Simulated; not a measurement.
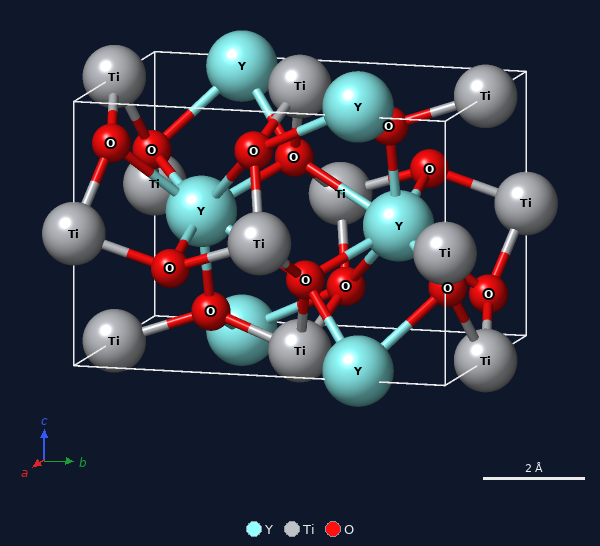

**Figure 1.** The input geometry (ball-and-stick view of the cell of the calculation, seen slightly off an axis).

# Geometry relaxation of YTiO3 (part 1 of 3)

- system: YTiO3 (20 atoms in the cell)
- method: DFT PBE, scalar-relativistic, plane waves, PAW, spin-polarised

The structure derives from an entry of the Crystallography Open Database. Figures and captions count atoms from 1; the log counts them from 0 in places.

## Input
```yaml
crystal:
  lattice:
    - [5.7405992584, 0.0, 0.0]
    - [0.0, 7.7310488608, 0.0]
    - [0.0, 0.0, 5.3662278635]
  atoms:
    - { symbol: "Y", position: [0.0717115232, 0.25, 0.9777133597] }
    - { symbol: "Y", position: [0.4282884768, 0.75, 0.4777133597] }
    - { symbol: "Y", position: [0.5717115232, 0.25, 0.5222866403] }
    - { symbol: "Y", position: [0.9282884768, 0.75, 0.0222866403] }
    - { symbol: Ti, position: [0.5, 0.0, 0.0], spin: 0.7 }
    - { symbol: Ti, position: [0.0, 0.0, 0.5], spin: 0.7 }
    - { symbol: Ti, position: [0.0, 0.5, 0.5], spin: 0.7 }
    - { symbol: Ti, position: [0.5, 0.5, 0.0], spin: 0.7 }
    - { symbol: O, position: [0.4538424486, 0.25, 0.1218857871] }
    - { symbol: O, position: [0.0461575514, 0.75, 0.6218857871] }
    - { symbol: O, position: [0.9538424486, 0.25, 0.3781142129] }
    - { symbol: O, position: [0.5461575514, 0.75, 0.8781142129] }
    - { symbol: O, position: [0.302352731, 0.0582062058, 0.6905161685] }
    - { symbol: O, position: [0.197647269, 0.9417937942, 0.1905161685] }
    - { symbol: O, position: [0.802352731, 0.4417937942, 0.8094838315] }
    - { symbol: O, position: [0.697647269, 0.5582062058, 0.3094838315] }
    - { symbol: O, position: [0.697647269, 0.9417937942, 0.3094838315] }
    - { symbol: O, position: [0.802352731, 0.0582062058, 0.8094838315] }
    - { symbol: O, position: [0.197647269, 0.5582062058, 0.1905161685] }
    - { symbol: O, position: [0.302352731, 0.4417937942, 0.6905161685] }
basis:
  ecutwfc: 420
  ecutrho_ratio: 4
kpoints:
  mp_grid: { grid: [4, 4, 6] }
hamiltonian:
  xc: pbe
scf:
  occupations: { method: gaussian, width: 0.05 }
output:
  forces: true
  stress: true
  eigenvalues: true
  populations: true
magnetization:
  spin_polarized: true
relax:
  f_tol: 0.01
  max_steps: 40
  cell: { stress_tol: 0.1, fix: [volume] }
```

Hardware: 8 threads of Arm Neoverse N1, 98 GiB of memory available, shared host.

Launched with:
```bash
dft run input.yaml --threads 8 --pin off --max-ram 22528MiB --backend cpu --events-out ev --progress --plain --runs-dir out
```

## What the program printed
```
Engine: dft, aarch64-unknown-linux-gnu
Pseudopotentials: kind: paw
Pseudopotential: Y, paw, valence charge 11, recommended cutoff 420 eV (normal), Y.paw
Pseudopotential: Ti, paw, valence charge 12, recommended cutoff 420 eV (normal), Ti.paw
Pseudopotential: O, paw, valence charge 6, recommended cutoff 420 eV (normal), O.paw
Functional definition: PBE
  parameter kappa = 0.804
  parameter beta = 0.06672455060314922
  exchange = pbe_x(kappa = kappa, mu = beta*pi^2/3)
  correlation = pbe_c(beta = beta)
Crystal: 20 atoms, lattice volume = 238.158 Å³
Basis set: ecut = 420 eV, 4635 PW (Γ), exchange–correlation on 80×108×72 points (8 copies of the dense FFT grid, shifted against one another)
Bands: 104, of which v1, the nominal top of the filled ones, is band 82 counted from 1 (81 counted from 0)
Symmetry: 8 space group operations
Space group: Pnma (ITA 62), of the structure as read, at distance tolerance 6.2e-5 Å
Magnetic group: BNS 62.441 (UNI 539), of the structure as read, at distance tolerance 6.2e-5 Å
k-points: 36 of 96
Non-local potential: Y, projectors of the file, l = 0: 3, l = 1: 2, l = 2: 2, l = 3: 1
Non-local potential: Ti, projectors of the file, l = 0: 3, l = 1: 2, l = 2: 3, l = 3: 1
Non-local potential: O, projectors of the file, l = 0: 2, l = 1: 2, l = 2: 1
PAW form: soft (Blöchl's): semilocal exchange-correlation on the pseudo side does not see the compensation charge
PAW one-centre angular grid: Y, 590 points (default); XC on 64 Gauss nodes
PAW one-centre angular grid: Ti, 590 points (default); XC on 64 Gauss nodes
PAW one-centre angular grid: O, 110 points (default); XC on 64 Gauss nodes
Initial density: superposition of atomic densities (chi_scale 0.1, normalization cell, long waves kept (reshape's long-wave potential 0.00 eV rms))
Starting moments: Σ|m| = 2.8 μB on 4 of 20 sites
Initial wavefunctions: pseudopotential atomic-orbital guess
Functional: x = pbe(κ = 0.804, μ = 0.2195149727645171), c = pbe(β = 0.06672455060314922)
iter 1 solved again at ethr=2.66e-3 eV; its pass at ethr=3.10e-3 eV (dr2=4.37e0 eV) is discarded
SCF iter   1: F=—  HF=-32236.868900 eV  |F-HF|=—  |Δ(HF+E_count)|=         —  Δρ=2.67e-2 (↑2.67e-2 ↓2.31e-2)  dr2=4.36e0  dr2_m=1.38e-1  M=3.420 μB ∫|m|=3.457 μB  β_m=0.30  ethr=2.66e-3  ⟨swp⟩=1.9  Hψ=36972  notcnv=0
Mixer restart at iter 1: flushing history
preconditioner: auto → Kerker (q_TF=auto, 2.564 Å⁻¹)  [metal: Δε(μ)=0.010 eV  Ē_g=13.605 eV  σ=0.050 eV  W_gap=0.12  n_scr=62 (ndim 8)  ℏωp=26.8 eV  f_vac=0.000  D(μ)=12.34/eV (n_scr^D=122)]
spin=Collinear: Kerker preconditioning applied to the charge; magnetization (m = ρ↑ − ρ↓) channel mixes plain (no charge-response kernel on spin).
SCF iter   2: F=—  HF=-32236.868411 eV  |F-HF|=—  |Δ(HF+E_count)|=   4.89e-4  Δρ=2.08e-2 (↑2.08e-2 ↓1.75e-2)  dr2=2.74e0  dr2_m=1.02e-1  M=3.621 μB ∫|m|=3.665 μB  β_m=0.65  ethr=2.66e-3  ⟨swp⟩=2.1  Hψ=9007  notcnv=0
SCF iter   3: F=—  HF=-32236.957459 eV  |F-HF|=—  |Δ(HF+E_count)|=   8.90e-2  Δρ=4.72e-3 (↑4.72e-3 ↓4.19e-3)  dr2=2.23e-1  dr2_m=2.18e-3  M=4.000 μB ∫|m|=4.130 μB  β_m=0.69  ethr=1.67e-3  ⟨swp⟩=3.1  Hψ=15898  notcnv=0  defer=130
SCF iter   4: F=—  HF=-32236.957278 eV  |F-HF|=—  |Δ(HF+E_count)|=         —  Δρ=2.44e-3 (↑2.44e-3 ↓2.36e-3)  dr2=5.74e-2  dr2_m=1.24e-3  M=4.000 μB ∫|m|=4.164 μB  β_m=0.69  ethr=1.36e-4  ⟨swp⟩=2.2  Hψ=11508  notcnv=0  defer=729
Mixer restart at iter 4: flushing history
SCF iter   5: F=—  HF=-32236.974139 eV  |F-HF|=—  |Δ(HF+E_count)|=   1.69e-2  Δρ=1.32e-3 (↑1.32e-3 ↓1.22e-3)  dr2=2.02e-2  dr2_m=2.33e-4  M=4.000 μB ∫|m|=4.173 μB  β_m=0.85  ethr=3.50e-5  ⟨swp⟩=2.1  Hψ=11040  notcnv=0  defer=924
SCF iter   6: F=—  HF=-32236.980950 eV  |F-HF|=—  |Δ(HF+E_count)|=   6.81e-3  Δρ=9.40e-4 (↑9.40e-4 ↓9.23e-4)  dr2=1.05e-2  dr2_m=3.56e-5  M=4.000 μB ∫|m|=4.177 μB  β_m=0.87  ethr=1.23e-5  ⟨swp⟩=2.0  Hψ=10164  notcnv=0  defer=944
SCF iter   7: F=—  HF=-32236.981638 eV  |F-HF|=—  |Δ(HF+E_count)|=   6.88e-4  Δρ=2.38e-4 (↑2.38e-4 ↓1.92e-4)  dr2=6.17e-4  dr2_m=1.33e-5  M=4.000 μB ∫|m|=4.183 μB  β_m=0.93  ethr=6.38e-6  ⟨swp⟩=2.0  Hψ=10237  notcnv=0  defer=952
SCF iter   8: F=—  HF=-32236.981806 eV  |F-HF|=—  |Δ(HF+E_count)|=   1.68e-4  Δρ=8.68e-5 (↑8.68e-5 ↓7.83e-5)  dr2=6.26e-5  dr2_m=2.06e-6  M=4.000 μB ∫|m|=4.183 μB  β_m=0.97  ethr=3.76e-7  ⟨swp⟩=2.0  Hψ=11990  notcnv=0  defer=952
SCF iter   9: F=—  HF=-32236.981813 eV  |F-HF|=—  |Δ(HF+E_count)|=   7.03e-6  Δρ=8.11e-5 (↑8.11e-5 ↓6.89e-5)  dr2=3.85e-5  dr2_m=3.20e-7  M=4.000 μB ∫|m|=4.183 μB  β_m=0.82  ethr=3.82e-8  ⟨swp⟩=2.0  Hψ=11095  notcnv=0  defer=952
SCF iter  10: F=—  HF=-32236.981811 eV  |F-HF|=—  |Δ(HF+E_count)|=   1.14e-6  Δρ=1.58e-5 (↑1.58e-5 ↓1.18e-5)  dr2=2.41e-6  dr2_m=5.61e-8  M=4.000 μB ∫|m|=4.182 μB  β_m=0.91  ethr=2.35e-8  ⟨swp⟩=2.0  Hψ=11027  notcnv=0  defer=952
SCF iter  11: F=—  HF=-32236.981812 eV  |F-HF|=—  |Δ(HF+E_count)|=   8.20e-7  Δρ=3.57e-6 (↑3.57e-6 ↓3.48e-6)  dr2=2.14e-7  dr2_m=1.64e-9  M=4.000 μB ∫|m|=4.182 μB  β_m=0.96  ethr=1.47e-9  ⟨swp⟩=2.4  Hψ=12104  notcnv=0  defer=952
SCF iter  12: F=-32236.981812 eV  HF=-32236.981812 eV  |F-HF|=1.86e-8  |Δ(HF+E_count)|=   3.46e-8  Δρ=2.20e-6 (↑2.20e-6 ↓1.06e-6)  dr2=3.19e-8  dr2_m=1.21e-9  M=4.000 μB ∫|m|=4.182 μB  ethr=6.10e-11  ⟨swp⟩=9.5  Hψ=32504  notcnv=0
SCF 1 converged in 12 iterations: F = -32236.981812 eV  dr2 = 3.19e-8
  greatest PAW one-centre occupation: 0.999 electrons in one spin orbital (limit 2), on the Ti atom at site 7 (counted from 0), in its partial waves of l = 0
relax step   1: F+E_penalty+E_count = -32236.98181225 eV  Δ(F+E_penalty+E_count) = +0.000e0 eV  max|allowed force component| = 3.017e-2 eV/Å  Δτ_max = 0.0000 Å  P = -3.572 GPa  Ω = 238.158 Å³  fix = [volume]  reactions: volume -3.572 GPa  (12 SCF iters, dr2 threshold 1.00e-7 eV, accepted)
Initial density: handed on by an earlier stage of this run
Starting moments: Σ|m| = 2.8 μB on 4 of 20 sites; this step starts from the density that it was given
Initial wavefunctions: those handed on with the density
iter 1 solved again at ethr=5.13e-7 eV; its pass at ethr=3.10e-3 eV (dr2=8.41e-4 eV) is discarded
SCF iter   1: F=—  HF=-32236.983042 eV  |F-HF|=—  |Δ(HF+E_count)|=         —  Δρ=4.64e-4 (↑4.64e-4 ↓3.57e-4)  dr2=8.77e-4  dr2_m=6.41e-5  M=4.000 μB ∫|m|=4.183 μB  β_m=0.65  ethr=5.13e-7  ⟨swp⟩=3.0  Hψ=28577  notcnv=0
preconditioner: auto → Kerker (q_TF=auto, 2.419 Å⁻¹)  [metal: Δε(μ)=0.007 eV  Ē_g=13.507 eV  σ=0.050 eV  W_gap=0.08  n_scr=52 (ndim 8)  ℏωp=26.8 eV  f_vac=0.000  D(μ)=5.66/eV (n_scr^D=36)]
spin=Collinear: Kerker preconditioning applied to the charge; magnetization (m = ρ↑ − ρ↓) channel mixes plain (no charge-response kernel on spin).
SCF iter   2: F=—  HF=-32236.983122 eV  |F-HF|=—  |Δ(HF+E_count)|=   8.04e-5  Δρ=2.36e-4 (↑2.36e-4 ↓1.50e-4)  dr2=1.99e-4  dr2_m=1.97e-5  M=4.000 μB ∫|m|=4.183 μB  β_m=0.65  ethr=5.13e-7  ⟨swp⟩=2.0  Hψ=11556  notcnv=0
SCF iter   3: F=—  HF=-32236.983131 eV  |F-HF|=—  |Δ(HF+E_count)|=   8.31e-6  Δρ=8.81e-5 (↑8.81e-5 ↓5.72e-5)  dr2=4.48e-5  dr2_m=2.66e-6  M=4.000 μB ∫|m|=4.184 μB  β_m=0.66  ethr=1.21e-7  ⟨swp⟩=2.0  Hψ=12132  notcnv=0
SCF iter   4: F=—  HF=-32236.983127 eV  |F-HF|=—  |Δ(HF+E_count)|=   3.68e-6  Δρ=3.71e-5 (↑3.71e-5 ↓2.65e-5)  dr2=7.30e-6  dr2_m=3.94e-7  M=4.000 μB ∫|m|=4.184 μB  β_m=0.83  ethr=2.73e-8  ⟨swp⟩=2.0  Hψ=10252  notcnv=0
SCF iter   5: F=—  HF=-32236.983127 eV  |F-HF|=—  |Δ(HF+E_count)|=   2.01e-7  Δρ=1.38e-5 (↑1.38e-5 ↓1.29e-5)  dr2=1.78e-6  dr2_m=2.02e-8  M=4.000 μB ∫|m|=4.184 μB  β_m=0.79  ethr=4.45e-9  ⟨swp⟩=2.5  Hψ=12995  notcnv=0
SCF iter   6: F=—  HF=-32236.983127 eV  |F-HF|=—  |Δ(HF+E_count)|=   2.25e-7  Δρ=7.06e-6 (↑7.06e-6 ↓4.97e-6)  dr2=2.84e-7  dr2_m=1.79e-8  M=4.000 μB ∫|m|=4.184 μB  β_m=0.89  ethr=1.08e-9  ⟨swp⟩=2.0  Hψ=10832  notcnv=0
SCF iter   7: F=-32236.983127 eV  HF=-32236.983127 eV  |F-HF|=2.63e-9  |Δ(HF+E_count)|=   7.47e-8  Δρ=2.29e-6 (↑2.29e-6 ↓1.18e-6)  dr2=2.76e-8  dr2_m=2.07e-9  M=4.000 μB ∫|m|=4.184 μB  ethr=9.86e-11  ⟨swp⟩=8.5  Hψ=33960  notcnv=0
SCF 2 converged in 7 iterations: F = -32236.983127 eV  dr2 = 2.76e-8
relax step   2: F+E_penalty+E_count = -32236.98312667 eV  Δ(F+E_penalty+E_count) = -1.314e-3 eV  max|allowed force component| = 2.340e-2 eV/Å  Δτ_max = 0.0066 Å  P = -3.472 GPa  Ω = 238.158 Å³  energy of the carried Pulay correction = -1.449e-16 eV  fix = [volume]  reactions: volume -3.472 GPa  (7 SCF iters, dr2 threshold 1.62e-7 eV, accepted)
iter 1 solved again at ethr=2.31e-7 eV; its pass at ethr=3.10e-3 eV (dr2=3.79e-4 eV) is discarded
SCF iter   1: F=—  HF=-32236.983641 eV  |F-HF|=—  |Δ(HF+E_count)|=         —  Δρ=2.80e-4 (↑2.80e-4 ↓2.28e-4)  dr2=3.66e-4  dr2_m=2.32e-5  M=4.000 μB ∫|m|=4.184 μB  β_m=0.65  ethr=2.31e-7  ⟨swp⟩=2.7  Hψ=28990  notcnv=0
preconditioner: auto → Kerker (q_TF=auto, 2.419 Å⁻¹)  [metal: Δε(μ)=0.006 eV  Ē_g=13.508 eV  σ=0.050 eV  W_gap=0.06  n_scr=52 (ndim 8)  ℏωp=26.8 eV  f_vac=0.000  D(μ)=5.68/eV (n_scr^D=36)]
spin=Collinear: Kerker preconditioning applied to the charge; magnetization (m = ρ↑ − ρ↓) channel mixes plain (no charge-response kernel on spin).
SCF iter   2: F=—  HF=-32236.983742 eV  |F-HF|=—  |Δ(HF+E_count)|=   1.01e-4  Δρ=1.64e-4 (↑1.64e-4 ↓9.96e-5)  dr2=9.81e-5  dr2_m=9.92e-6  M=4.000 μB ∫|m|=4.185 μB  β_m=0.56  ethr=2.23e-7  ⟨swp⟩=2.0  Hψ=10666  notcnv=0
SCF iter   3: F=—  HF=-32236.983733 eV  |F-HF|=—  |Δ(HF+E_count)|=   9.37e-6  Δρ=8.92e-5 (↑8.92e-5 ↓5.41e-5)  dr2=2.96e-5  dr2_m=3.56e-6  M=4.000 μB ∫|m|=4.185 μB  β_m=0.75  ethr=5.98e-8  ⟨swp⟩=2.0  Hψ=10074  notcnv=0
SCF iter   4: F=—  HF=-32236.983733 eV  |F-HF|=—  |Δ(HF+E_count)|=   7.11e-7  Δρ=2.36e-5 (↑2.36e-5 ↓1.20e-5)  dr2=2.35e-6  dr2_m=2.29e-7  M=4.000 μB ∫|m|=4.185 μB  β_m=0.87  ethr=1.80e-8  ⟨swp⟩=2.2  Hψ=12549  notcnv=0
SCF iter   5: F=—  HF=-32236.983734 eV  |F-HF|=—  |Δ(HF+E_count)|=   5.02e-7  Δρ=5.66e-6 (↑5.66e-6 ↓3.97e-6)  dr2=1.82e-7  dr2_m=1.06e-8  M=4.000 μB ∫|m|=4.185 μB  β_m=0.94  ethr=1.43e-9  ⟨swp⟩=2.0  Hψ=13107  notcnv=0
SCF iter   6: F=-32236.983734 eV  HF=-32236.983734 eV  |F-HF|=8.69e-8  |Δ(HF+E_count)|=   4.32e-8  Δρ=4.17e-6 (↑4.17e-6 ↓3.46e-6)  dr2=1.11e-7  dr2_m=2.27e-9  M=4.000 μB ∫|m|=4.185 μB  ethr=7.84e-11  ⟨swp⟩=8.5  Hψ=35449  notcnv=0
SCF 3 converged in 6 iterations: F = -32236.983734 eV  dr2 = 1.11e-7
relax step   3: F+E_penalty+E_count = -32236.98373391 eV  Δ(F+E_penalty+E_count) = -6.072e-4 eV  max|allowed force component| = 6.389e-3 eV/Å  Δτ_max = 0.0028 Å  P = -3.430 GPa  Ω = 238.158 Å³  energy of the carried Pulay correction = -1.449e-16 eV  fix = [volume]  reactions: volume -3.430 GPa  (6 SCF iters, dr2 threshold 1.29e-7 eV, accepted)
Initial wavefunctions: pseudopotential atomic-orbital guess (no wavefunctions were taken with the density)
iter 1 solved again at ethr=5.44e-9 eV; its pass at ethr=3.10e-3 eV (dr2=8.92e-6 eV) is discarded
```

The PBE fixed-volume relaxation behind this (20 atoms in its input) needed 3 min on 8 threads of Arm Neoverse N1. The machine was shared, and the program was a development build.
